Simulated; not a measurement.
**Al2O3 (R-3c): Pt_Al, q = −1**

One charge state (−1) of a substitutional impurity in Al2O3 (R-3c), run in a cell of 80 host atoms with 1 Al taken out and 1 Pt put in.

Main program and level: unnamed code; plane-wave PAW DFT, PBEsol; relaxation and single points of a defect supercell at fixed charge in a uniform background.

### 1. Set-up

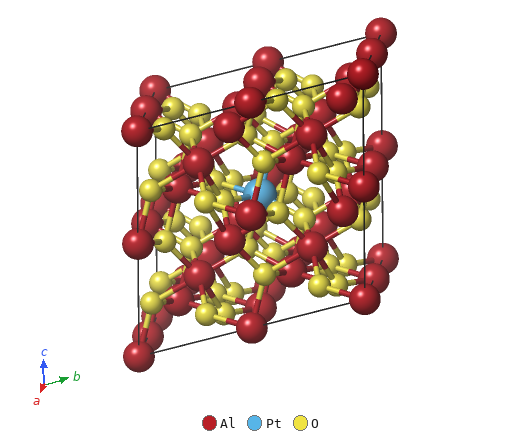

The cell as given, slightly off an axis (aluminium red, platinum blue, oxygen yellow). Bonds to atoms that aren't drawn are left out. Some periodic images of atoms are drawn too.

The cell holds 80 atoms: 31 Al, 1 Pt and 48 O. Its edges and angles: a = 10.278 Å, b = 10.278 Å, c = 10.278 Å, α = 55.3°, β = 55.3°, γ = 55.3°. It derives from Al2O3 (space group R-3c). Nearest the centre at fractional (0.426, 0.426, 0.426): Pt2 at 0.00 Å, O49 at 1.86 Å, O20 at 1.86 Å, O26 at 1.86 Å, O47 at 1.97 Å, O25 at 1.97 Å, O18 at 1.97 Å, Al1 at 2.66 Å. The cell carries charge −1.

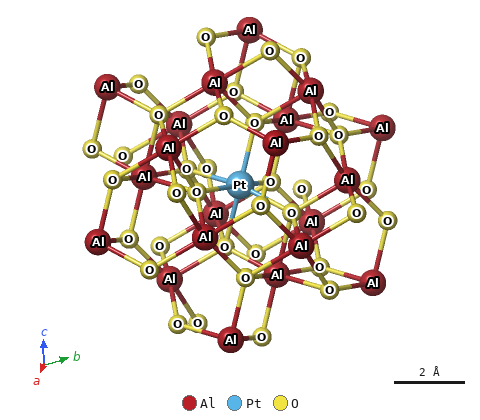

The atoms within 5 Å of the centre.

Structure file:

```xyz
80
Lattice="4.7733 2.7559 8.6752 -4.7733 2.7559 8.6752 0.0000 -5.5117 8.6752" Properties=species:S:1:pos:R:3 pbc="T T T"
Al    0.0000    0.0000    8.4317
Pt    0.0000    0.0000   11.0876
Al    0.0000    0.0000    1.9253
Al    0.0000    0.0000    4.5811
O     0.9268   -1.3779    5.4220
O     1.6567    0.1137    7.5908
O    -1.6567   -0.1137    5.4220
O     0.7299    1.4916    5.4220
O    -0.7299   -1.4916    7.5908
O    -0.9268    1.3779    7.5908
Al    0.0000   -2.7559   12.7694
Al    0.0000   -2.7559   15.4252
Al    0.0000   -2.7559    6.2629
Al    0.0000   -2.7559    8.9188
O     0.9268   -4.1338    9.7597
O     1.6567   -2.6422   11.9285
O    -1.6567   -2.8696    9.7597
O     0.7299   -1.2642    9.7597
O    -0.7299   -4.2475   11.9285
O    -0.9268   -1.3779   11.9285
Al   -2.3867    1.3779   12.7694
Al   -2.3867    1.3779   15.4252
Al   -2.3867    1.3779    6.2629
Al   -2.3867    1.3779    8.9188
O    -1.4598    0.0000    9.7597
O    -0.7299    1.4916   11.9285
O    -4.0434    1.2642    9.7597
O    -1.6567    2.8696    9.7597
O    -3.1166   -0.1137   11.9285
O    -3.3135    2.7559   11.9285
Al   -2.3867   -1.3779   17.1070
Al   -2.3867   -1.3779   19.7628
Al   -2.3867   -1.3779   10.6005
Al   -2.3867   -1.3779   13.2564
O    -1.4598   -2.7559   14.0973
O    -0.7299   -1.2642   16.2661
O    -4.0434   -1.4916   14.0973
O    -1.6567    0.1137   14.0973
O    -3.1166   -2.8696   16.2661
O    -3.3135    0.0000   16.2661
Al    2.3867    1.3779   12.7694
Al    2.3867    1.3779   15.4252
Al    2.3867    1.3779    6.2629
Al    2.3867    1.3779    8.9188
O     3.3135    0.0000    9.7597
O     4.0434    1.4916   11.9285
O     0.7299    1.2642    9.7597
O     3.1166    2.8696    9.7597
O     1.6567   -0.1137   11.9285
O     1.4598    2.7559   11.9285
Al    2.3867   -1.3779   17.1070
Al    2.3867   -1.3779   19.7628
Al    2.3867   -1.3779   10.6005
Al    2.3867   -1.3779   13.2564
O     3.3135   -2.7559   14.0973
O     4.0434   -1.2642   16.2661
O     0.7299   -1.4916   14.0973
O     3.1166    0.1137   14.0973
O     1.6567   -2.8696   16.2661
O     1.4598    0.0000   16.2661
Al    0.0000    2.7559   17.1070
Al    0.0000    2.7559   19.7628
Al    0.0000    2.7559   10.6005
Al    0.0000    2.7559   13.2564
O     0.9268    1.3779   14.0973
O     1.6567    2.8696   16.2661
O    -1.6567    2.6422   14.0973
O     0.7299    4.2475   14.0973
O    -0.7299    1.2642   16.2661
O    -0.9268    4.1338   16.2661
Al    0.0000    0.0000   21.4446
Al    0.0000    0.0000   24.1004
Al    0.0000    0.0000   14.9382
Al    0.0000    0.0000   17.5940
O     0.9268   -1.3779   18.4349
O     1.6567    0.1137   20.6037
O    -1.6567   -0.1137   18.4349
O     0.7299    1.4916   18.4349
O    -0.7299   -1.4916   20.6037
O    -0.9268    1.3779   20.6037
```

The host's dielectric constants go in as inputs: (3.29, 3.29, 3.26) for the electrons alone, (9.66, 9.66, 11.75) with the ions, from a response run on this crystal (DFPT, PBEsol) at that run's own cell.

The cell's shortest repeat is 9.5 Å.

The total moment is held at 2 μB.

### 2. Relaxing the atoms, PBEsol

Random displacements of about 0.05 Å break the site symmetry at the start, so that the relaxation can reach a distorted minimum if there is one. Forces are taken at one point at (¼, ¼, ¼). The cell holds 1 electron more than the neutral one, with a uniform background that keeps it neutral on the whole. The moment is locked at 2 μB to get this spin state; other moments, where tried, are runs of their own.

Contents of qm1_M2.relax/input.yaml:

```yaml
crystal:
  lattice:
    - [2.38665266, 1.37793456, 4.33762254]
    - [-2.38665266, 1.37793456, 4.33762254]
    - [0.0, -2.75586912, 4.33762254]
  atoms:
    - { symbol: Al, position: [0.6479532, 0.6479532, 0.6479532] }
    - { symbol: Al, position: [0.8520468, 0.8520468, 0.8520468] }
    - { symbol: Al, position: [0.1479532, 0.1479532, 0.1479532] }
    - { symbol: Al, position: [0.3520468, 0.3520468, 0.3520468] }
    - { symbol: O, position: [0.44416831, 0.05583169, 0.75] }
    - { symbol: O, position: [0.94416831, 0.25, 0.55583169] }
    - { symbol: O, position: [0.05583169, 0.75, 0.44416831] }
    - { symbol: O, position: [0.75, 0.44416831, 0.05583169] }
    - { symbol: O, position: [0.25, 0.55583169, 0.94416831] }
    - { symbol: O, position: [0.55583169, 0.94416831, 0.25] }
  supercell: [2, 2, 2]
  defects: [{ substitution: { at: 1, symbol: Pt } }]
total_charge: -1
basis:
  ecutwfc: 420
  xc_grid: 2
hamiltonian:
  xc: pbesol
  pseudopotentials: { kind: paw, paw: { folder: soft_1 }, xc_functional: pbe }
kpoints:
  mp_grid: { grid: [1, 1, 1], shift: [0.25, 0.25, 0.25] }
magnetization:
  spin_polarized: true
  initial_magnetization: 2
  spin_locking: { lock_magnetization: hard }
scf:
  occupations: { method: fixed }
  max_iter: 80
output:
  forces: true
  charged_corrections: { epsilon: [3.29, 3.29, 3.26], static_epsilon: [9.66, 9.66, 11.75] }
relax:
  f_tol: 0.02
  max_steps: 80
  random_displacement: { amplitude: 0.05, seed: 5322 }
checkpoint:
  write: "../qm1_M2.relax.run"
  compress: false
  write_wavefunctions: true
  write_every: 100000
```

Started as:

```bash
$ dft run input.yaml --threads 4 --pin off --max-ram 7536MiB --backend cpu --events-out ev --progress --plain --runs-dir out
```

Numbers of over 12 decimals in the logs are rounded to 6 here.

Log:

```text
[... repeated set-up lines and file paths are left out, and long positions are rounded to six places ...]
Engine: dft, aarch64-unknown-linux-gnu
Pseudopotentials: kind: paw
Pseudopotential: Al, paw, valence charge 3, recommended cutoff 420 eV (normal), soft_1/Al.paw
Pseudopotential: Pt, paw, valence charge 18, recommended cutoff 420 eV (normal), soft_1/Pt.paw
Pseudopotential: O, paw, valence charge 6, recommended cutoff 420 eV (normal), soft_1/O.paw
Functional definition: PBEsol
  exchange = pbesol_x
  correlation = pbesol_c
Crystal: 80 atoms, lattice volume = 684.717 Å³
Basis set: ecut = 420 eV, 13355 PW (Γ), exchange–correlation on 144×144×144 points (8 copies of the dense FFT grid, shifted against one another)
Bands: 281, of which v1, the nominal top of the filled ones, is band 200 counted from 1 (199 counted from 0)
Symmetry: 1 space group operations
k-points: 1
Non-local potential: Al, projectors of the file, l = 0: 2, l = 1: 2, l = 2: 1
Non-local potential: Pt, projectors of the file, l = 0: 3, l = 1: 2, l = 2: 2, l = 3: 1
Non-local potential: O, projectors of the file, l = 0: 2, l = 1: 2, l = 2: 1
PAW form: soft (Blöchl's): semilocal exchange-correlation on the pseudo side does not see the compensation charge
PAW frozen core: Al, regenerated for the run's functional, and the local potential with it (the file was generated under x = pbe(κ = 0.804, μ = 0.219515), c = pbe(β = 0.066725))
PAW frozen core: Pt, regenerated for the run's functional, and the local potential with it (the file was generated under x = pbe(κ = 0.804, μ = 0.219515), c = pbe(β = 0.066725))
PAW frozen core: O, regenerated for the run's functional, and the local potential with it (the file was generated under x = pbe(κ = 0.804, μ = 0.219515), c = pbe(β = 0.066725))
PAW one-centre angular grid: Al, 110 points (default); XC on 64 Gauss nodes
PAW one-centre angular grid: Pt, 590 points (default); XC on 64 Gauss nodes
PAW one-centre angular grid: O, 110 points (default); XC on 64 Gauss nodes
Initial density: superposition of atomic densities (chi_scale 0.1, normalization cell, long waves kept (reshape's long-wave potential 0.32 eV rms))
Starting moments: Σ|m| = 2 μB on 80 of 80 sites
Initial wavefunctions: pseudopotential atomic-orbital guess
Functional: x = pbesol(κ = 0.804, μ = 0.123457), c = pbesol(β = 0.046)
SCF iter   1: F=—  HF=-55689.124893 eV  |F-HF|=—  |Δ(HF+E_count)|=         —  Δρ=5.86e-2 (↑5.86e-2 ↓5.63e-2)  dr2=8.67e1  dr2_m=1.12e0  M=2.000 μB ∫|m|=2.045 μB  β_m=0.30  ethr=3.10e-3  ⟨swp⟩=5.0  Hψ=1696  notcnv=0  defer=156
preconditioner: auto → Resta (q_TF=auto, 2.494 Å⁻¹)  ε∞=3.4  [insulator: Δε(μ)=1.945 eV  Ē_g=18.188 eV  n_scr=174 (ndim 8)  ℏωp=28.1 eV  f_vac=0.000  ε∞_Penn≈3.4]
spin=Collinear: Resta preconditioning applied to the charge; magnetization (m = ρ↑ − ρ↓) channel mixes plain (no charge-response kernel on spin).
SCF iter   2: F=—  HF=-55671.341850 eV  |F-HF|=—  |Δ(HF+E_count)|=    1.78e1  Δρ=3.02e-2 (↑3.02e-2 ↓2.92e-2)  dr2=2.33e1  dr2_m=5.52e-1  M=2.000 μB ∫|m|=2.033 μB  β_m=0.45  ethr=3.10e-3  ⟨swp⟩=2.5  Hψ=962  notcnv=0  defer=157
SCF iter   3: F=—  HF=-55665.822005 eV  |F-HF|=—  |Δ(HF+E_count)|=    5.52e0  Δρ=1.61e-2 (↑1.61e-2 ↓1.24e-2)  dr2=4.53e0  dr2_m=1.08e-1  M=2.000 μB ∫|m|=2.018 μB  β_m=0.59  ethr=3.10e-3  ⟨swp⟩=2.5  Hψ=877  notcnv=0  defer=154
SCF iter   4: F=—  HF=-55665.748004 eV  |F-HF|=—  |Δ(HF+E_count)|=   7.40e-2  Δρ=1.26e-2 (↑1.26e-2 ↓6.54e-3)  dr2=3.01e0  dr2_m=1.53e-1  M=2.000 μB ∫|m|=2.058 μB  β_m=0.56  ethr=1.13e-3  ⟨swp⟩=2.5  Hψ=982  notcnv=0  defer=158
SCF iter   5: F=—  HF=-55665.398337 eV  |F-HF|=—  |Δ(HF+E_count)|=   3.50e-1  Δρ=8.32e-3 (↑8.32e-3 ↓1.17e-3)  dr2=1.24e0  dr2_m=8.98e-2  M=2.000 μB ∫|m|=2.075 μB  β_m=0.63  ethr=7.51e-4  ⟨swp⟩=2.0  Hψ=591  notcnv=0  defer=157
SCF iter   6: F=—  HF=-55665.234082 eV  |F-HF|=—  |Δ(HF+E_count)|=   1.64e-1  Δρ=5.64e-3 (↑5.64e-3 ↓4.29e-4)  dr2=5.10e-1  dr2_m=4.80e-2  M=2.000 μB ∫|m|=2.073 μB  β_m=0.82  ethr=3.09e-4  ⟨swp⟩=2.5  Hψ=423  notcnv=0  defer=158
SCF iter   7: F=—  HF=-55665.223707 eV  |F-HF|=—  |Δ(HF+E_count)|=   1.04e-2  Δρ=1.04e-2 (↑1.04e-2 ↓5.17e-4)  dr2=1.65e0  dr2_m=1.68e-1  M=2.000 μB ∫|m|=2.031 μB  β_m=0.70  ethr=1.28e-4  ⟨swp⟩=2.5  Hψ=592  notcnv=0  defer=157  recentre
SCF iter   8: F=—  HF=-55665.186973 eV  |F-HF|=—  |Δ(HF+E_count)|=   3.67e-2  Δρ=6.21e-3 (↑6.21e-3 ↓3.93e-4)  dr2=4.28e-1  dr2_m=5.93e-2  M=2.000 μB ∫|m|=2.035 μB  β_m=0.47  ethr=1.28e-4  ⟨swp⟩=2.0  Hψ=411  notcnv=0  defer=156
SCF iter   9: F=—  HF=-55665.182103 eV  |F-HF|=—  |Δ(HF+E_count)|=   4.87e-3  Δρ=2.04e-3 (↑2.04e-3 ↓2.25e-4)  dr2=6.36e-2  dr2_m=6.42e-3  M=2.000 μB ∫|m|=2.053 μB  β_m=0.45  ethr=1.07e-4  ⟨swp⟩=1.5  Hψ=410  notcnv=0  defer=155
SCF iter  10: F=—  HF=-55665.180517 eV  |F-HF|=—  |Δ(HF+E_count)|=   1.59e-3  Δρ=1.22e-3 (↑1.22e-3 ↓8.96e-5)  dr2=5.03e-3  dr2_m=2.30e-3  M=2.000 μB ∫|m|=2.044 μB  β_m=0.67  ethr=1.59e-5  ⟨swp⟩=1.5  Hψ=496  notcnv=0  defer=156
SCF iter  11: F=—  HF=-55665.181270 eV  |F-HF|=—  |Δ(HF+E_count)|=   7.53e-4  Δρ=1.13e-3 (↑1.13e-3 ↓1.37e-4)  dr2=5.88e-3  dr2_m=1.91e-3  M=2.000 μB ∫|m|=2.047 μB  β_m=0.67  ethr=1.26e-6  ⟨swp⟩=1.5  Hψ=488  notcnv=0  defer=157
SCF iter  12: F=—  HF=-55665.181187 eV  |F-HF|=—  |Δ(HF+E_count)|=   8.31e-5  Δρ=1.08e-3 (↑1.08e-3 ↓1.00e-4)  dr2=9.58e-3  dr2_m=1.79e-3  M=2.000 μB ∫|m|=2.048 μB  β_m=0.56  ethr=1.26e-6  ⟨swp⟩=1.0  Hψ=409  notcnv=0  defer=157
SCF iter  13: F=—  HF=-55665.180893 eV  |F-HF|=—  |Δ(HF+E_count)|=   2.94e-4  Δρ=7.74e-4 (↑7.74e-4 ↓4.02e-5)  dr2=2.15e-3  dr2_m=9.30e-4  M=2.000 μB ∫|m|=2.047 μB  β_m=0.78  ethr=1.26e-6  ⟨swp⟩=1.0  Hψ=409  notcnv=0  defer=157
SCF iter  14: F=—  HF=-55665.180821 eV  |F-HF|=—  |Δ(HF+E_count)|=   7.27e-5  Δρ=7.22e-4 (↑7.22e-4 ↓1.48e-5)  dr2=4.27e-3  dr2_m=8.14e-4  M=2.000 μB ∫|m|=2.045 μB  β_m=0.63  ethr=5.36e-7  ⟨swp⟩=1.0  Hψ=492  notcnv=0  defer=157
SCF iter  15: F=—  HF=-55665.181270 eV  |F-HF|=—  |Δ(HF+E_count)|=   4.49e-4  Δρ=1.38e-3 (↑1.38e-3 ↓1.89e-5)  dr2=3.12e-2  dr2_m=2.96e-3  M=2.000 μB ∫|m|=2.052 μB  β_m=0.81  ethr=5.36e-7  ⟨swp⟩=2.0  Hψ=613  notcnv=0  defer=157  recentre
SCF iter  16: F=—  HF=-55665.180692 eV  |F-HF|=—  |Δ(HF+E_count)|=   5.78e-4  Δρ=1.92e-4 (↑1.92e-4 ↓1.30e-5)  dr2=3.95e-4  dr2_m=5.65e-5  M=2.000 μB ∫|m|=2.047 μB  β_m=0.77  ethr=5.36e-7  ⟨swp⟩=2.0  Hψ=419  notcnv=0  defer=157
SCF iter  17: F=—  HF=-55665.180681 eV  |F-HF|=—  |Δ(HF+E_count)|=   1.11e-5  Δρ=8.73e-5 (↑8.73e-5 ↓7.80e-6)  dr2=8.29e-5  dr2_m=1.18e-5  M=2.000 μB ∫|m|=2.046 μB  β_m=0.68  ethr=9.86e-8  ⟨swp⟩=1.5  Hψ=410  notcnv=0  defer=157
SCF iter  18: F=—  HF=-55665.180679 eV  |F-HF|=—  |Δ(HF+E_count)|=   2.01e-6  Δρ=2.37e-5 (↑2.37e-5 ↓2.58e-6)  dr2=2.67e-6  dr2_m=8.52e-7  M=2.000 μB ∫|m|=2.046 μB  β_m=0.83  ethr=2.50e-9  ⟨swp⟩=2.0  Hψ=1294  notcnv=0
SCF iter  19: F=-55665.180677 eV  HF=-55665.180679 eV  |F-HF|=1.60e-6  |Δ(HF+E_count)|=   1.63e-7  Δρ=1.00e-5 (↑1.00e-5 ↓1.20e-6)  dr2=1.73e-6  dr2_m=1.55e-7  M=2.000 μB ∫|m|=2.046 μB  ethr=6.68e-10  ⟨swp⟩=3.0  Hψ=974  notcnv=0
SCF 1 converged in 19 iterations: F = -55665.180677 eV  dr2 = 1.73e-6
  greatest PAW one-centre occupation: 1.000 electrons in one spin orbital (limit 2), on the Pt atom at site 1 (counted from 0), in its partial waves of l = 0
relax step   1: F+E_penalty+E_count = -55665.18067744 eV  Δ(F+E_penalty+E_count) = +0.000e0 eV  max|allowed force component| = 6.883e0 eV/Å  Δτ_max = 0.0000 Å  (19 SCF iters, dr2 threshold 1.00e-5 eV, accepted)
[... the SCF cycles and remarks between the steps are left out from here to the last step ...]
relax step   2: F+E_penalty+E_count = -55669.61355150 eV  Δ(F+E_penalty+E_count) = -4.433e0 eV  max|allowed force component| = 2.625e0 eV/Å  Δτ_max = 0.1629 Å  (6 SCF iters, dr2 threshold 1.00e-4 eV, accepted)
relax step   3: F+E_penalty+E_count = -55671.02065770 eV  Δ(F+E_penalty+E_count) = -1.407e0 eV  max|allowed force component| = 7.059e-1 eV/Å  Δτ_max = 0.1592 Å  (6 SCF iters, dr2 threshold 1.00e-4 eV, accepted)
relax step   4: F+E_penalty+E_count = -55671.10773492 eV  Δ(F+E_penalty+E_count) = -8.708e-2 eV  max|allowed force component| = 2.611e-1 eV/Å  Δτ_max = 0.0407 Å  (5 SCF iters, dr2 threshold 3.60e-5 eV, accepted)
relax step   5: F+E_penalty+E_count = -55671.11196899 eV  Δ(F+E_penalty+E_count) = -4.234e-3 eV  max|allowed force component| = 2.509e-2 eV/Å  Δτ_max = 0.0107 Å  (5 SCF iters, dr2 threshold 4.93e-6 eV, accepted)
SCF iter   1: F=—  HF=-55671.111698 eV  |F-HF|=—  |Δ(HF+E_count)|=         —  Δρ=5.46e-5 (↑4.76e-5 ↓5.46e-5)  dr2=9.28e-5  dr2_m=2.46e-6  M=2.000 μB ∫|m|=2.102 μB  β_m=0.30  ethr=2.53e-7  ⟨swp⟩=4.0  Hψ=1070  notcnv=0  defer=158
SCF iter   2: F=—  HF=-55671.112188 eV  |F-HF|=—  |Δ(HF+E_count)|=   4.90e-4  Δρ=3.80e-5 (↑3.33e-5 ↓3.80e-5)  dr2=4.54e-5  dr2_m=1.22e-6  M=2.000 μB ∫|m|=2.102 μB  β_m=0.63  ethr=2.32e-8  ⟨swp⟩=1.0  Hψ=578  notcnv=0  defer=154
SCF iter   3: F=—  HF=-55671.112174 eV  |F-HF|=—  |Δ(HF+E_count)|=   1.43e-5  Δρ=8.39e-6 (↑7.89e-6 ↓8.39e-6)  dr2=1.84e-6  dr2_m=9.10e-9  M=2.000 μB ∫|m|=2.102 μB  β_m=0.61  ethr=1.13e-8  ⟨swp⟩=2.0  Hψ=704  notcnv=0  defer=154
SCF iter   4: F=—  HF=-55671.112174 eV  |F-HF|=—  |Δ(HF+E_count)|=   4.44e-7  Δρ=2.99e-6 (↑2.86e-6 ↓2.99e-6)  dr2=2.57e-7  dr2_m=9.86e-10  M=2.000 μB ∫|m|=2.102 μB  β_m=0.75  ethr=4.59e-10  ⟨swp⟩=2.0  Hψ=734  notcnv=0  defer=154
SCF iter   5: F=-55671.112173 eV  HF=-55671.112173 eV  |F-HF|=1.11e-8  |Δ(HF+E_count)|=   6.98e-8  Δρ=1.01e-6 (↑9.57e-7 ↓1.01e-6)  dr2=1.90e-8  dr2_m=1.41e-10  M=2.000 μB ∫|m|=2.102 μB  ethr=2.50e-11  ⟨swp⟩=4.0  Hψ=1378  notcnv=0
SCF 6 converged in 5 iterations: F = -55671.112173 eV  dr2 = 1.90e-8
relax step   6: F+E_penalty+E_count = -55671.11217342 eV  Δ(F+E_penalty+E_count) = -2.044e-4 eV  max|allowed force component| = 1.532e-3 eV/Å  Δτ_max = 0.0011 Å  (5 SCF iters, accepted)
NSCF: frozen V_eff on 1 k-points
the band table was solved once a step of the walk had ended and its energy, with any forces and stress, was formed, with the checks that follow a solve (2889 applications of the Hamiltonian). They found nothing against the state; [...]
SCF converged after 5 iterations
Magnetization: 2.0000 μB (201.0000 up, 199.0000 down)
Absolute magnetization: 2.1024 μB (∫|ρ↑−ρ↓|, with the PAW one-centre terms)
Spin contamination: 0.0018 ħ² per cell (⟨S²⟩ above its minimum at these occupations)
Per-site moments (μB) at R_I (Å): [(-0.00100722, 0.778554), (1.045978, 0.860276), (4.2703681644332566e-5, 0.766691), [... 77 left out ...]
Free energy (F): -55671.112173 eV
Harris-Foulkes:  -55671.112173 eV  (|F-HF|=1.11e-8)
Internal energy: -55671.112173 eV  (E = F + TS)
E sigma→0 (E₀):  -55671.112173 eV
Fermi energy:    11.390198 (↑ 11.390198, ↓ 9.752914) eV
--- Per-component energies (eV) ---
  E_band       = 225.859975
  E_kinetic    = 9697.136884
  E_local      = -18455.692385  (includes V_loc(G=0)·N_el)
  E_nonlocal   = 3036.434321
  E_hartree    = 7083.117114
  E_xc         = -4884.377086
  E_vxc        = -5669.736154  (∫ρ·V_xc dr)
  E_paw        = -31074.037988  (= ΣΔE_a)
  E_vpaw       = -2548.555971  (= ΣTr[D̂ρ^β])
  E_aug_tail   = 0.039155  (compensation charges beyond the density's cutoff)
  E_ewald      = -21076.306350
  E_core_change = 2.574162  (= ΣΔE_core)
  E_smearing   = -0.000000  (= −TS)
  E_closure    = -0.000000  (closes the sum)
  E_deformation_potential = -18.832277  (in the stress; not in F)
  Σ components = -55671.112173   (vs F -55671.112173, Δ=0.00e0)
--- Forces (eV/Å), atoms counted from 1 ---
  atom   1  Al     0.00002050    -0.00017766     0.00153215
  atom   2  Pt     0.00045210    -0.00019024     0.00007662
  [... 15 atoms left out ...]
  atom  18  O     -0.00086236     0.00128092    -0.00041091
  [... 1 atom left out ...]
  atom  20  O      0.00012998    -0.00055497     0.00129816
  [... 4 atoms left out ...]
  atom  25  O      0.00125833     0.00037871    -0.00073289
  atom  26  O     -0.00040897    -0.00015913     0.00102724
  [... 20 atoms left out ...]
  atom  47  O     -0.00001903    -0.00109302    -0.00058030
  [... 1 atom left out ...]
  atom  49  O     -0.00053012     0.00045907     0.00078744
  [... 3 atoms left out ...]
  atom  53  Al     0.00135541    -0.00002479     0.00006126
  [... 9 atoms left out ...]
  atom  63  Al    -0.00096819     0.00080295     0.00017966
  [... 17 atoms left out ...]
  max |Σ_I F_I| component: 1.02e-5 eV/Å
--- Charged-cell corrections in eV (Makov–Payne, q = -1.000 e, ε = [9.660, 9.660, 11.750]) ---
  F (periodic)     = -55671.112173  (uncorrected; the corrections below are reported, never added to it)
  E_corr1          = +0.228800  (monopole, q²α_M/2ε̄L, of the cell on which ε is isotropic)
  F Makov-Payne    = -55670.883374  (F + E_corr1; no measured alignment; for a localised charge, not one spread in a band: unchecked)
  no potential alignment in this run, which stands beside a crystal: run the host's input off dft write-host-input, and read the two finished runs by dft place-levels (neither reads a slab, a wire or a sheet, whose cell leaves a vacuum)
--- Band table (eV) ---
  k-point 0 ↑: bands = ["-87.4811", "-41.8342", "-41.8341", "-41.6959", [... 273 left out ...] "20.9297", "21.0093", "21.0181", "21.0695"]
  k-point 0 ↓: bands = ["-86.7461", "-40.9333", "-40.9333", "-40.8442", [... 273 left out ...] "20.9454", "21.0134", "21.0278", "21.0823"]
--- Relaxed structure (6 steps of the walk, 6 accepted, 0 SCFs on fresh bases) ---
  F+E_penalty+E_count = -55671.11217342 eV   max|allowed force component| = 1.532e-3 eV/Å
  atoms:
    - { symbol: Al, position: [0.325776, 0.325062, 0.326228] }
    - { symbol: Pt, position: [0.429473, 0.428757, 0.429923] }
    [... 15 atoms left out ...]
    - { symbol: O, position: [0.375952, 0.198707, 0.532917] }
    [... 1 atom left out ...]
    - { symbol: O, position: [0.252337, 0.475650, 0.654076] }
    [... 4 atoms left out ...]
    - { symbol: O, position: [0.199424, 0.531748, 0.376405] }
    - { symbol: O, position: [0.476368, 0.652908, 0.252787] }
    [... 20 atoms left out ...]
    - { symbol: O, position: [0.532459, 0.375239, 0.199877] }
    [... 1 atom left out ...]
    - { symbol: O, position: [0.653631, 0.251615, 0.476821] }
    [... 3 atoms left out ...]
    - { symbol: Al, position: [0.574894, 0.073111, 0.574063] }
    [... 9 atoms left out ...]
    - { symbol: Al, position: [0.573611, 0.574178, 0.074276] }
    [... 17 atoms left out ...]
```

The job ended after 1.9 min (4 threads of Arm Neoverse V1, shared host; peak memory 2.4 GiB).

(Continued in part 2 of 2.)

[Logs are printed without paths, hosts, clocks, repeated set-up lines and the standing remarks that a program may print on its own settings, such as how far it seeks lower states.]

[Hosts, paths, dates, database ids (printed as entryN), source tags and the programs' standing remarks are cut or masked in the printed files.]

[A defect's name tells the site on which it was built; relaxed atoms can leave that site.]

[For some hosts the program warned that the k-mesh of the response run may be too coarse for force constants and the static dielectric constant; such warnings are not shown here.]
